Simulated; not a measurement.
**HfSiH₃ (doublet): relaxing a cheap start**

Aim: relax a generated start of HfSiH₃ (doublet) and see which bonds hold.

The runs use an electronic-structure code, Gaussian basis; UKS PBE0/def2-TZVP.

### 1 Starting geometry

5 atoms, charge 0, spin multiplicity 2.

Atoms are counted from 1 here; the program's logs count them from 0.

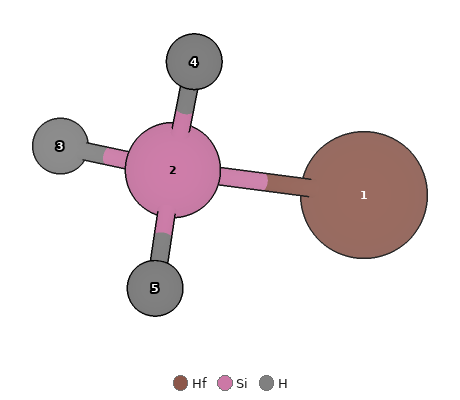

As it starts; hafnium brown, silicon pink, hydrogen grey; atoms are numbered from 1 in the order of the file.

The start was built by rule and, where that kept it together, relaxed with GFN2-xTB. Sticks and bond lists go by distance. No spin-orbit coupling is included. Elements past krypton take def2 core potentials.

### 2 Relaxation

File in.yaml:

```yaml
crystal:
  periodic: [false, false, false]
  atoms:
    - {symbol: Hf, position_ang: [-0.379147, 0.002416, 0.001741]}
    - {symbol: Si, position_ang: [2.129061, -0.013570, -0.009777]}
    - {symbol: H, position_ang: [2.596457, -1.416074, -0.006429]}
    - {symbol: H, position_ang: [2.615394, 0.687883, 1.197260]}
    - {symbol: H, position_ang: [2.604202, 0.678375, -1.226723]}
basis:
  gaussian: {orbitals: def2-TZVP}
magnetization: {spin_polarized: true, initial_magnetization: 1}
hamiltonian: {xc: pbe0}
relax: {f_tol: 0.004, max_steps: 80}
```

Launch:

```bash
$ dft run in.yaml --threads 1 --pin off --events-out ev --progress --plain --max-ram 2176MiB
```

Output (excerpt; [...] marks lines left out):

```text
Functional definition: PBE0
  name "PBE0"
  cite "Adamo & Barone, J. Chem. Phys. 110, 6158 (1999) doi:10.1063/1.478522"
  cite "Perdew, Burke & Ernzerhof, Phys. Rev. Lett. 77, 3865 (1996) doi:10.1103/PhysRevLett.77.3865"
  parent pbe
[...]
793 factors; their error is unknown
[...]
mean field -9225.11692974 eV, -339.0167941590 hartree, gradient 9.1e-6 eV, S^2 1.243584; 5 other end points of the search recorded, 0 dependent functions left out
[...]
reference -9225.11696043 eV, -339.0167952868 hartree; 15, 14 occupied and 80, 81 virtual orbitals, 793 factors
relax step   1: F+E_penalty+E_count = -9225.11692974 eV  Δ(F+E_penalty+E_count) = +0.000e0 eV  max|allowed force component| = 1.782e0 eV/Å  Δτ_max = 0.0000 Å  (206 SCF iters, accepted)
[...]
relax step   6: F+E_penalty+E_count = -9225.34102252 eV  Δ(F+E_penalty+E_count) = -3.242e-4 eV  max|allowed force component| = 1.272e-2 eV/Å  Δτ_max = 0.0207 Å  (68 SCF iters, accepted)
[...]
relax step   7: F+E_penalty+E_count = -9225.34106569 eV  Δ(F+E_penalty+E_count) = -4.317e-5 eV  max|allowed force component| = 1.557e-3 eV/Å  Δτ_max = 0.0100 Å  (71 SCF iters, accepted)
793 factors; their error is unknown
[...]
mean field -9225.34106569 eV, -339.0250310034 hartree, gradient 8.3e-6 eV, S^2 1.250101; 6 other end points of the search recorded, 0 dependent functions left out
[...]
reference -9225.34109662 eV, -339.0250321400 hartree; 15, 14 occupied and 80, 81 virtual orbitals, 793 factors
Total energy: -9225.34109662 eV, -339.0250321400 hartree
Atom 0 at    -0.586692    -0.104219     0.003118 Å, force     0.001557    -0.000049    -0.000007 eV/Å
Atom 1 at     2.100192     0.060671    -0.009935 Å, force    -0.001434     0.000943     0.000003 eV/Å
Atom 2 at     2.531148    -1.381843    -0.006262 Å, force     0.000154     0.000825    -0.000004 eV/Å
Atom 3 at     2.766175     0.686896     1.179106 Å, force    -0.000133    -0.000855     0.001091 eV/Å
Atom 4 at     2.755144     0.677525    -1.209955 Å, force    -0.000143    -0.000864    -0.001083 eV/Å
Dipole moment:    -0.664971     0.003092     0.003058 e Å
```

Run time: 2.1 min. Hardware: 1 thread of Arm Neoverse V1, shared host; peak memory 0.26 GiB.

Relaxation path:

```csv
step,energy from step 1 (eV),largest force component (eV/Å)
1,0.0000,1.7818
2,-0.2108,0.3846
3,-0.2205,0.0871
4,-0.2219,0.0500
5,-0.2238,0.0442
6,-0.2241,0.0127
7,-0.2241,0.0016
```

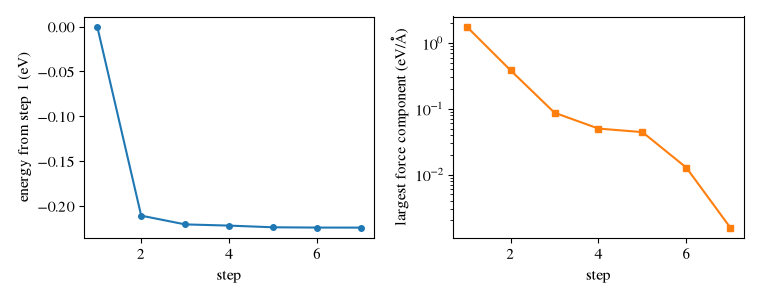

Energy and largest force along the relaxation.

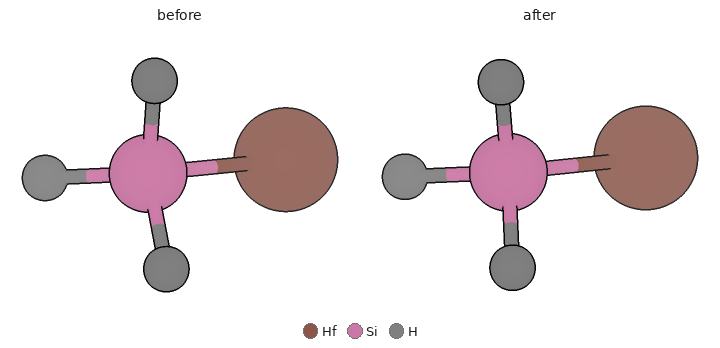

The geometry before (left) and after (right).

Distances of close pairs at the start and the end, largest changes first:

```csv
bond,before (Å),after (Å),change (Å)
Hf1–Si2,2.508,2.692,+0.184
Si2–H3,1.478,1.506,+0.027
Si2–H5,1.478,1.500,+0.021
Si2–H4,1.478,1.500,+0.021
```

Mulliken charges at the end point, from the report:

```csv
atom,value (e)
Hf1,0.28
Si2,-0.20
H3,-0.02
H4,-0.03
H5,-0.03
```

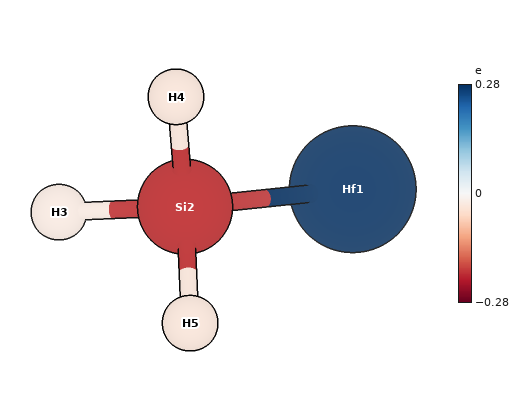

Mulliken charges at the end point, from the report, as colours on the atoms.

At the end: Bond lengths: Hf1–Si2 2.692 Å, Si2–H3 1.506 Å, Si2–H4 1.500 Å, Si2–H5 1.500 Å. Angles: Hf1–Si2–H3 103.1°, Hf1–Si2–H4 117.7°, Hf1–Si2–H5 117.7°, H3–Si2–H4 105.7°, H3–Si2–H5 105.7°, H4–Si2–H5 105.6°.

### 3 What came out

| quantity | value |
| --- | --- |
| steps | 7 |
| energy gained | 0.224 eV |
| shift from the start (rms) | 0.150 Å |
| total energy | -9225.3411 eV |
| dipole moment | 3.19 D |
| ⟨S²⟩ | 1.250 |

In words: The bonds of the start are those of the end. Hf1–Si2 went from 2.508 to 2.692 Å. The determinant is spin-contaminated (excess 0.50). No vibrations were run, so this is a stationary point, not a proven minimum, and this spin need not be the ground state's.
